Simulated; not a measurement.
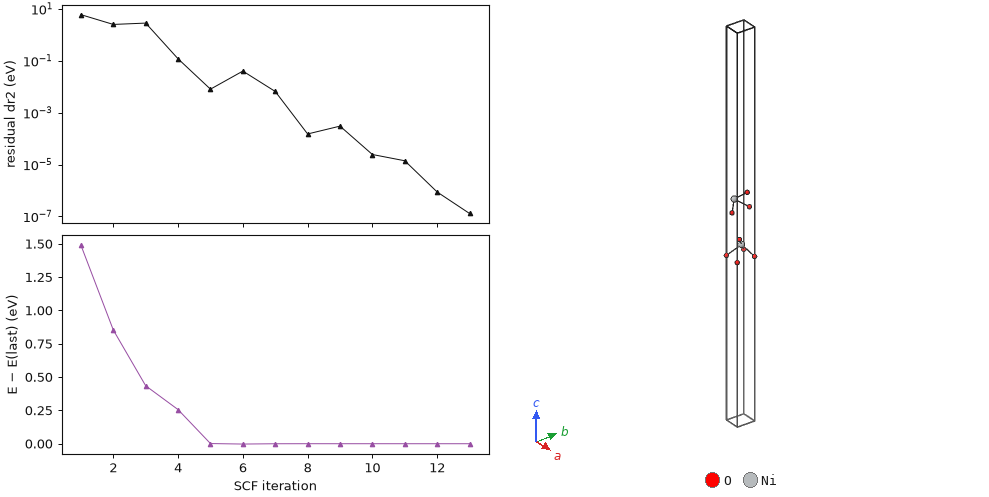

Beside the plot: the structure.

The plot shows the SCF iterations of a calculation: density residual dr2, Harris–Foulkes energy less its last value.

NiO2 (slab, 6 atoms in the cell), run with an electronic-structure code.

```
crystal:
  lattice:
    - [2.8048707406, 0.0, 0.0]
    - [-1.4024353703, 2.4290684489, 0.0]
    - [0.0, 0.0, 40.273250314]
  atoms:
    - { symbol: O, position: [0.9973932847, 0.9947865694, 0.4175964497] }
    - { symbol: Ni, position: [0.3310263025, 0.662052605, 0.441414008] }
    - { symbol: O, position: [0.6647317776, 0.3294635551, 0.4651822982] }
    - { symbol: O, position: [0.5026067153, 0.0052134306, 0.5348192125] }
    - { symbol: Ni, position: [0.1693377919, 0.3386755839, 0.558585143] }
    - { symbol: O, position: [0.8358634268, 0.6717268536, 0.5824028885] }
  periodic: [true, true, false]
basis:
  ecutwfc: 420
  xc_grid: 3
kpoints:
  mp_grid: { grid: [12, 12, 1] }
hamiltonian:
  xc: pbe
  dispersion: d3bj
  hubbard: { sites: [{ species: Ni, l: d, u_eff: 6.2 }] }
  pseudopotentials: { kind: paw_fr }
scf:
  occupations: { method: gaussian, width: 0.02 }
output:
  forces: true
  eigenvalues: true
  stress: true
magnetization:
  noncollinear: true
  spin_orbit: true
```

Launched with:
```bash
dft run input.yaml --threads 4 --pin off --max-ram 10240MiB --backend cpu --events-out ev --progress --plain --runs-dir out
```

How did this run end?

Answer. It did not finish: the time limit cut it off after 13 iterations. The residual is still falling at the last step (down to 1.3 × 10⁻⁷).

What is the residual at the start and at the end?

Answer. It starts near 6 and ends near 10⁻⁷ eV.

The run behind this (6 atoms in its input) was stopped at its time limit after 99 s of wall time on 4 threads of Arm Neoverse V2, with a peak memory of 2.9 GiB. The host was shared, so the time is rough. The program was a development build.
